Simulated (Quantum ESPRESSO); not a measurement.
## Strain and the band edges of NaF (Villiaumite)

Wanted: volume and shear deformation potentials of NaF (Villiaumite), with elastic constants from the same runs.

Program: Quantum ESPRESSO 7.5. Level of theory: DFT PBEsol, scalar-relativistic, plane waves, PseudoDojo norm-conserving pseudopotentials. Results are calculated unless marked as measured.

## (1) The structure

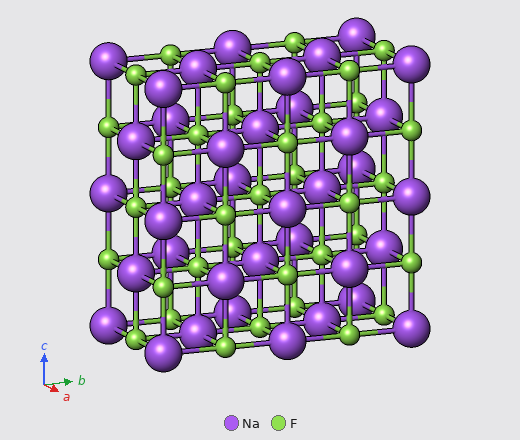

The starting structure, seen slightly off an axis (sodium purple, fluorine green). 1×2×2 cells are drawn. This picture shows the conventional cell, with its axes. Some periodic images of atoms are drawn too.

## (2) Ground state

The self-consistent density of the unstrained cell, on which its band runs build.

File scf.in:

```
&CONTROL
  calculation = 'scf'
  prefix      = 'x'
  outdir      = './tmp'
  pseudo_dir  = './pseudo'
  tprnfor     = .true.
  tstress     = .true.
/
&SYSTEM
  ibrav       = 0
  nat         = 2
  ntyp        = 2
  ecutwfc     = 88.0
  occupations = 'fixed'
  nbnd        = 10
/
&ELECTRONS
  conv_thr         = 1.0d-12
  mixing_beta      = 0.7
  electron_maxstep = 100
/
ATOMIC_SPECIES
 Na     22.9898  Na.upf
 F      18.9984  F.upf
CELL_PARAMETERS angstrom
     0.000000000    2.320000000    2.320000000
     2.320000000    0.000000000    2.320000000
     2.320000000    2.320000000    0.000000000
ATOMIC_POSITIONS crystal
 Na     0.000000000   0.000000000   0.000000000
 F      0.500000000   0.500000000   0.500000000
K_POINTS automatic
 8 8 8 0 0 0
```

On the command line:

```sh
$ OMP_NUM_THREADS=1 mpirun -n 4 pw.x -nk 4 -in scf.in > scf.out
```

The program printed:

```text
Program PWSCF v.7.5

     This program is part of the open-source Quantum ESPRESSO suite
     for quantum simulation of materials; please cite
         "P. Giannozzi et al., J. Phys.:Condens. Matter 21 395502 (2009);
         "P. Giannozzi et al., J. Phys.:Condens. Matter 29 465901 (2017);
         "P. Giannozzi et al., J. Chem. Phys. 152 154105 (2020);
     in publications or presentations arising from this work. More details at

     Message from routine setup:
[...]
Total force =     0.000000     Total SCF correction =     0.000000

     Computing stress (Cartesian axis) and pressure

          total   stress  (Ry/bohr**3)                   (kbar)     P=       -3.65
  -0.00002484   0.00000000   0.00000000           -3.65        0.00        0.00
   0.00000000  -0.00002484   0.00000000            0.00       -3.65        0.00
   0.00000000   0.00000000  -0.00002484            0.00        0.00       -3.65

     Writing all to output data dir ./tmp/x.save/ :
     XML data file, charge density, pseudopotentials, collected wavefunctions

   JOB DONE.
[key lines of the parts left out:]
!    total energy              =    -140.60901852 Ry
convergence has been achieved in  11 iterations
```

It took 4.4 s on 4 MPI ranks of Arm Neoverse V1, shared host; peak memory 0.08 GiB; 17 s of CPU time.

This step gave:

```
free energy                  : -1913.0832 eV
energy per atom              : -956.5416 eV
volume per atom              : 12.49 Å³
pressure                     : -0.365 GPa
gap on the ground-state mesh : 6.180 eV
```

At this level the gap is 6.18 eV on the k-mesh of the self-consistent run, which can miss the band edges.

## (3) Curvature at the band edges

Central differences along 13 directions give the curvature at each extremum. Two step lengths are used, which the caption names.

File bands.in:

```
&CONTROL
  verbosity = 'high'
  calculation = 'bands'
  prefix      = 'x'
  outdir      = './tmp'
  pseudo_dir  = './pseudo'
/
&SYSTEM
  nbnd = 16
  ibrav       = 0
  nat         = 2
  ntyp        = 2
  ecutwfc     = 88.0
  occupations = 'fixed'
/
&ELECTRONS
  diago_full_acc = .true.
  diago_thr_init = 1.0d-9
  conv_thr         = 1.0d-12
  mixing_beta      = 0.7
  electron_maxstep = 100
/
ATOMIC_SPECIES
 Na     22.9898  Na.upf
 F      18.9984  F.upf
CELL_PARAMETERS angstrom
     0.000000000    2.320000000    2.320000000
     2.320000000    0.000000000    2.320000000
     2.320000000    2.320000000    0.000000000
ATOMIC_POSITIONS crystal
 Na     0.000000000   0.000000000   0.000000000
 F      0.500000000   0.500000000   0.500000000
K_POINTS crystal
 106
   0.000000000  0.000000000  0.000000000 1
   0.000000000  0.002953916  0.002953916 1
   0.002953916  0.000000000  0.002953916 1
   0.002953916  0.002953916  0.000000000 1
   0.002088734  0.002088734  0.004177468 1
  -0.002088734  0.002088734  0.000000000 1
   0.002088734  0.004177468  0.002088734 1
  -0.002088734  0.000000000  0.002088734 1
      [... 98 more points cut here ...]
```

On the command line:

```sh
$ OMP_NUM_THREADS=1 mpirun -n 4 pw.x -nk 4 -in bands.in > bands.out
```

The program printed:

```text
[banner, memory and clock lines left out]
Program PWSCF v.7.5

     Atomic positions and unit cell read from directory:
     ./tmp/x.save/

     Message from routine setup:
     using ibrav=0 with symmetry is DISCOURAGED, use correct ibrav instead

     G-vector sticks info

     bravais-lattice index     =            0
     lattice parameter (alat)  =       6.2001  a.u.
     unit-cell volume          =     168.5352 (a.u.)^3
     number of atoms/cell      =            2
     number of atomic types    =            2
     number of electrons       =        16.00
[...]
k = 0.0042 0.0000-0.0000 (  2397 PWs)   bands (ev):

   -45.9631 -18.1681 -18.0149 -18.0149 -18.0144   0.8126   0.8128   0.8128
[...]
k = 0.0000 0.0042-0.0000 (  2397 PWs)   bands (ev):

[...]
k =-0.0000 0.0000 0.0042 (  2397 PWs)   bands (ev):

[...]
[... levels at further points cut ...]
          k = 0.0090-0.0090-0.0090 (  2373 PWs)   bands (ev):

   -45.9631 -18.1741 -18.0149 -18.0149 -18.0082   0.8094   0.8125   0.8125
     6.9992  19.6781  19.7162  19.7162  22.3910  24.7909  24.7909  27.4424

     XML data file, pseudopotentials, collected wavefunctions
```

Wall time 8.8 s (4 MPI ranks); peak memory 0.09 GiB; 35 s of CPU time.

Numbers from this step:

* gap: 6.180 eV
* least direct gap at the extrema: 6.180 eV

Principal masses from central differences at 0.008 and 0.03 1/Å; none where several bands meet, where no mass tensor could be fitted or where the gap at the point is too small for a parabola; 0.04 and 0.08 1/Å away from Γ, extrapolated to zero step, since the plane-wave count jumps with k. Band extrema:

```csv
band,point,k1,k2,k3,valleys in the zone,degeneracy,E - E_VBM (eV),direct gap there (eV),m1 (m_e),m2 (m_e),m3 (m_e),DOS mass of one valley (m_e),conductivity mass (m_e),non-parabolicity (1/eV)
conduction,Γ,0,0,0,1,1,6.18,6.18,0.56,0.56,0.56,0.56,0.56,-
valence,Γ,0,0,0,1,3,0,6.18,-,-,-,-,-,-
```

The refined gap is 6.180 eV, within a few meV of the value on the ground-state mesh. The valence top is threefold here, which spin–orbit coupling would split.

## (4) Ground state of the strained cell: uniform, +1 %

Uniform scaling of the cell gives the volume potentials and the stiffness against it.

The cell differs from the one that the last finished run ended in (a 3.281 → 3.314 Å, b 3.281 → 3.314 Å, c 3.281 → 3.314 Å).

Edit scf.in of step 2 so:

```diff
@@ -17,3 +17,3 @@
 &ELECTRONS
-  conv_thr         = 1.0d-12
+  conv_thr         = 1.0d-10
   mixing_beta      = 0.7
@@ -25,5 +25,5 @@
 CELL_PARAMETERS angstrom
-     0.000000000    2.320000000    2.320000000
-     2.320000000    0.000000000    2.320000000
-     2.320000000    2.320000000    0.000000000
+     0.000000000    2.343200000    2.343200000
+     2.343200000    0.000000000    2.343200000
+     2.343200000    2.343200000    0.000000000
 ATOMIC_POSITIONS crystal
```

On the command line:

```sh
$ OMP_NUM_THREADS=1 mpirun -n 4 pw.x -nk 4 -in scf.in > scf.out
```

The program printed:

```text
[banner, memory and clock lines left out]
Program PWSCF v.7.5

     Message from routine setup:
     using ibrav=0 with symmetry is DISCOURAGED, use correct ibrav instead

     G-vector sticks info

     bravais-lattice index     =            0
     lattice parameter (alat)  =       6.2621  a.u.
     unit-cell volume          =     173.6420 (a.u.)^3
     number of atoms/cell      =            2
     number of atomic types    =            2
     number of electrons       =        16.00
[...]
atom    2 type  2   force =     0.00000000   -0.00000000   -0.00000000

     Total force =     0.000000     Total SCF correction =     0.000000

     Computing stress (Cartesian axis) and pressure

          total   stress  (Ry/bohr**3)                   (kbar)     P=      -16.70
  -0.00011353  -0.00000000   0.00000000          -16.70       -0.00        0.00
  -0.00000000  -0.00011353   0.00000000           -0.00      -16.70        0.00
   0.00000000   0.00000000  -0.00011353            0.00        0.00      -16.70

     XML data file, charge density, pseudopotentials, collected wavefunctions
[key lines of the parts left out:]
!    total energy              =    -140.60866018 Ry
convergence has been achieved in   9 iterations
```

Elapsed: 3.9 s, on 4 MPI ranks; peak memory 0.41 GiB.

The run ends at a pressure of -1.67 GPa.

## (5) Strained cell: uniform, +1 %

The levels at the band extrema in this cell.

File bands.in:

```
&CONTROL
  verbosity = 'high'
  calculation = 'bands'
  prefix      = 'x'
  outdir      = './tmp'
  pseudo_dir  = './pseudo'
/
&SYSTEM
  nbnd = 16
  ibrav       = 0
  nat         = 2
  ntyp        = 2
  ecutwfc     = 88.0
  occupations = 'fixed'
/
&ELECTRONS
  diago_full_acc = .true.
  diago_thr_init = 1.0d-9
  conv_thr         = 1.0d-10
  mixing_beta      = 0.7
  electron_maxstep = 100
/
ATOMIC_SPECIES
 Na     22.9898  Na.upf
 F      18.9984  F.upf
CELL_PARAMETERS angstrom
     0.000000000    2.343200000    2.343200000
     2.343200000    0.000000000    2.343200000
     2.343200000    2.343200000    0.000000000
ATOMIC_POSITIONS crystal
 Na     0.000000000   0.000000000   0.000000000
 F      0.500000000   0.500000000   0.500000000
K_POINTS crystal
 2
   0.000000000  0.000000000  0.000000000 1
   0.000000000  0.000000000  0.000000000 1
```

On the command line:

```sh
$ OMP_NUM_THREADS=1 mpirun -n 4 pw.x -nk 4 -in bands.in > bands.out
```

The program printed:

```text
[banner, memory and clock lines left out]
Program PWSCF v.7.5

     Atomic positions and unit cell read from directory:
     ./tmp/x.save/

     Message from routine setup:
     using ibrav=0 with symmetry is DISCOURAGED, use correct ibrav instead

     Message from routine divide_et_impera:
     suboptimal parallelization: some nodes have no k-points

     G-vector sticks info

     bravais-lattice index     =            0
     lattice parameter (alat)  =       6.2621  a.u.
     unit-cell volume          =     173.6420 (a.u.)^3
     number of atoms/cell      =            2
[...]
Band Structure Calculation
     Davidson diagonalization with overlap

     Computing kpt #:     1  of     1 on this pool

     ethr =  1.00E-09,  avg # of iterations = 19.0

     End of band structure calculation

          k = 0.0000 0.0000 0.0000 (  2421 PWs)   bands (ev):

   -46.2607 -18.3324 -18.3146 -18.3146 -18.3146   0.6022   0.6022   0.6022
     6.6304  19.2916  19.2916  19.2916  21.8704  24.2824  24.2824  26.6829

          k = 0.0000 0.0000 0.0000 (  2421 PWs)   bands (ev):

   -46.2607 -18.3324 -18.3146 -18.3146 -18.3146   0.6022   0.6022   0.6022
     6.6304  19.2916  19.2916  19.2916  21.8704  24.2824  24.2824  26.6829

     XML data file, pseudopotentials, collected wavefunctions
```

Elapsed: 1 s, on 4 MPI ranks; peak memory 0.41 GiB; 3.8 s of CPU time.

From the highest filled level of the list; bands 1 to 8 are filled. Levels at the listed points:

```csv
k1,k2,k3,band 6 (eV),band 7 (eV),band 8 (eV),band 9 (eV),band 10 (eV),band 11 (eV)
0,0,0,0,0,0,6.028,18.69,18.69
0,0,0,0,0,0,6.028,18.69,18.69
```

## (6) Ground state of the strained cell: uniform, -1 %

The same strain reversed: the difference of the two runs gives the linear term.

The cell differs from the one that the last finished run ended in (a 3.314 → 3.248 Å, b 3.314 → 3.248 Å, c 3.314 → 3.248 Å).

Edit scf.in of step 4 so:

```diff
@@ -25,5 +25,5 @@
 CELL_PARAMETERS angstrom
-     0.000000000    2.343200000    2.343200000
-     2.343200000    0.000000000    2.343200000
-     2.343200000    2.343200000    0.000000000
+     0.000000000    2.296800000    2.296800000
+     2.296800000    0.000000000    2.296800000
+     2.296800000    2.296800000    0.000000000
 ATOMIC_POSITIONS crystal
```

On the command line:

```sh
$ OMP_NUM_THREADS=1 mpirun -n 4 pw.x -nk 4 -in scf.in > scf.out
```

The program printed:

```text
[banner, memory and clock lines left out]
Program PWSCF v.7.5

     Message from routine setup:
     using ibrav=0 with symmetry is DISCOURAGED, use correct ibrav instead

     G-vector sticks info

     bravais-lattice index     =            0
     lattice parameter (alat)  =       6.1381  a.u.
     unit-cell volume          =     163.5295 (a.u.)^3
     number of atoms/cell      =            2
     number of atomic types    =            2
     number of electrons       =        16.00
[...]
atom    2 type  2   force =     0.00000000    0.00000000   -0.00000000

     Total force =     0.000000     Total SCF correction =     0.000000

     Computing stress (Cartesian axis) and pressure

          total   stress  (Ry/bohr**3)                   (kbar)     P=       11.50
   0.00007817   0.00000000   0.00000000           11.50        0.00        0.00
   0.00000000   0.00007817  -0.00000000            0.00       11.50       -0.00
   0.00000000  -0.00000000   0.00007817            0.00       -0.00       11.50

     XML data file, charge density, pseudopotentials, collected wavefunctions
[key lines of the parts left out:]
!    total energy              =    -140.60889066 Ry
convergence has been achieved in  10 iterations
```

Wall time 4.1 s (4 MPI ranks); peak memory 0.41 GiB.

The run ends at a pressure of 1.15 GPa.

## (7) Strained cell: uniform, -1 %

Edit bands.in of step 5 so:

```diff
@@ -26,5 +26,5 @@
 CELL_PARAMETERS angstrom
-     0.000000000    2.343200000    2.343200000
-     2.343200000    0.000000000    2.343200000
-     2.343200000    2.343200000    0.000000000
+     0.000000000    2.296800000    2.296800000
+     2.296800000    0.000000000    2.296800000
+     2.296800000    2.296800000    0.000000000
 ATOMIC_POSITIONS crystal
```

On the command line:

```sh
$ OMP_NUM_THREADS=1 mpirun -n 4 pw.x -nk 4 -in bands.in > bands.out
```

The program printed:

```text
[banner, memory and clock lines left out]
Program PWSCF v.7.5

     Atomic positions and unit cell read from directory:
     ./tmp/x.save/

     Message from routine setup:
     using ibrav=0 with symmetry is DISCOURAGED, use correct ibrav instead

     Message from routine divide_et_impera:
     suboptimal parallelization: some nodes have no k-points

     G-vector sticks info

     bravais-lattice index     =            0
     lattice parameter (alat)  =       6.1381  a.u.
     unit-cell volume          =     163.5295 (a.u.)^3
     number of atoms/cell      =            2
[...]
Band Structure Calculation
     Davidson diagonalization with overlap

     Computing kpt #:     1  of     1 on this pool

     ethr =  1.00E-09,  avg # of iterations = 19.0

     End of band structure calculation

          k = 0.0000 0.0000 0.0000 (  2229 PWs)   bands (ev):

   -45.6564 -17.9946 -17.7058 -17.7058 -17.7058   1.0347   1.0347   1.0347
     7.3747  20.1492  20.1492  20.1492  22.8489  25.3340  25.3340  28.2304

          k = 0.0000 0.0000 0.0000 (  2229 PWs)   bands (ev):

   -45.6564 -17.9946 -17.7058 -17.7058 -17.7058   1.0347   1.0347   1.0347
     7.3747  20.1492  20.1492  20.1492  22.8489  25.3340  25.3340  28.2304

     XML data file, pseudopotentials, collected wavefunctions
```

Wall time 1 s (4 MPI ranks); peak memory 0.41 GiB; 3.8 s of CPU time.

From the highest filled level of the list; bands 1 to 8 are filled. Levels at the listed points:

| k1 | k2 | k3 | band 6 (eV) | band 7 (eV) | band 8 (eV) | band 9 (eV) | band 10 (eV) | band 11 (eV) |
| --- | --- | --- | --- | --- | --- | --- | --- | --- |
| 0 | 0 | 0 | 0 | 0 | 0 | 6.34 | 19.11 | 19.11 |
| 0 | 0 | 0 | 0 | 0 | 0 | 6.34 | 19.11 | 19.11 |

## (8) Ground state of the strained cell: along z, +1 %

A stretch along z lowers the symmetry: it can split degenerate edges and shift valleys on the z axis against those on x and y.

The cell differs from the one that the last finished run ended in (a 3.248 → 3.297 Å, b 3.248 → 3.297 Å, c 3.248 → 3.281 Å, γ 60.0 → 59.7°).

Edit scf.in of step 6 so:

```diff
@@ -25,5 +25,5 @@
 CELL_PARAMETERS angstrom
-     0.000000000    2.296800000    2.296800000
-     2.296800000    0.000000000    2.296800000
-     2.296800000    2.296800000    0.000000000
+     0.000000000    2.320000000    2.343200000
+     2.320000000    0.000000000    2.343200000
+     2.320000000    2.320000000    0.000000000
 ATOMIC_POSITIONS crystal
```

On the command line:

```sh
$ OMP_NUM_THREADS=1 mpirun -n 4 pw.x -nk 4 -in scf.in > scf.out
```

The program printed:

```text
[banner, memory and clock lines left out]
Program PWSCF v.7.5

     Message from routine setup:
     using ibrav=0 with symmetry is DISCOURAGED, use correct ibrav instead

     G-vector sticks info

     bravais-lattice index     =            0
     lattice parameter (alat)  =       6.2312  a.u.
     unit-cell volume          =     170.2205 (a.u.)^3
     number of atoms/cell      =            2
     number of atomic types    =            2
     number of electrons       =        16.00
[...]
atom    2 type  2   force =     0.00000000    0.00000000   -0.00000000

     Total force =     0.000000     Total SCF correction =     0.000000

     Computing stress (Cartesian axis) and pressure

          total   stress  (Ry/bohr**3)                   (kbar)     P=       -8.10
  -0.00003911   0.00000000  -0.00000000           -5.75        0.00       -0.00
   0.00000000  -0.00003911  -0.00000000            0.00       -5.75       -0.00
   0.00000000  -0.00000000  -0.00008689            0.00       -0.00      -12.78

     XML data file, charge density, pseudopotentials, collected wavefunctions
[key lines of the parts left out:]
!    total energy              =    -140.60892366 Ry
convergence has been achieved in   9 iterations
```

Wall time 6.2 s (4 MPI ranks); peak memory 0.41 GiB.

The run ends at a pressure of -0.81 GPa.

## (9) Strained cell: along z, +1 %

Edit bands.in of step 7 so:

```diff
@@ -26,5 +26,5 @@
 CELL_PARAMETERS angstrom
-     0.000000000    2.296800000    2.296800000
-     2.296800000    0.000000000    2.296800000
-     2.296800000    2.296800000    0.000000000
+     0.000000000    2.320000000    2.343200000
+     2.320000000    0.000000000    2.343200000
+     2.320000000    2.320000000    0.000000000
 ATOMIC_POSITIONS crystal
```

On the command line:

```sh
$ OMP_NUM_THREADS=1 mpirun -n 4 pw.x -nk 4 -in bands.in > bands.out
```

The program printed:

```text
[banner, memory and clock lines left out]
Program PWSCF v.7.5

     Atomic positions and unit cell read from directory:
     ./tmp/x.save/

     Message from routine setup:
     using ibrav=0 with symmetry is DISCOURAGED, use correct ibrav instead

     Message from routine divide_et_impera:
     suboptimal parallelization: some nodes have no k-points

     G-vector sticks info

     bravais-lattice index     =            0
     lattice parameter (alat)  =       6.2312  a.u.
     unit-cell volume          =     170.2205 (a.u.)^3
     number of atoms/cell      =            2
[...]
Band Structure Calculation
     Davidson diagonalization with overlap

     Computing kpt #:     1  of     1 on this pool

     ethr =  1.00E-09,  avg # of iterations = 27.0

     End of band structure calculation

          k = 0.0000 0.0000 0.0000 (  2421 PWs)   bands (ev):

   -46.0627 -18.2233 -18.1174 -18.1142 -18.1142   0.7413   0.7413   0.7423
     6.8704  19.5252  19.5967  19.5967  22.1914  24.4839  24.7702  27.0380

          k = 0.0000 0.0000 0.0000 (  2421 PWs)   bands (ev):

   -46.0627 -18.2233 -18.1174 -18.1142 -18.1142   0.7413   0.7413   0.7423
     6.8704  19.5252  19.5967  19.5967  22.1914  24.4839  24.7702  27.0380

     XML data file, pseudopotentials, collected wavefunctions
```

Elapsed: 1.1 s, on 4 MPI ranks; peak memory 0.41 GiB; 4 s of CPU time.

From the highest filled level of the list; bands 1 to 8 are filled. Levels at the listed points:

| k1 | k2 | k3 | band 6 (eV) | band 7 (eV) | band 8 (eV) | band 9 (eV) | band 10 (eV) | band 11 (eV) |
| --- | --- | --- | --- | --- | --- | --- | --- | --- |
| 0 | 0 | 0 | -0.001 | -0.001 | 0 | 6.128 | 18.78 | 18.85 |
| 0 | 0 | 0 | -0.001 | -0.001 | 0 | 6.128 | 18.78 | 18.85 |

(Continued in part 2 of 2.)

[Launcher and loader lines and one remark on files are left out of these logs.]

[Logs are printed without paths, hosts, clocks, repeated set-up lines and the standing remarks that a program may print on its own settings, such as how far it seeks lower states.]

[Hosts, paths, dates, database ids (printed as entryN), source tags and the programs' standing remarks are cut or masked in the printed files.]
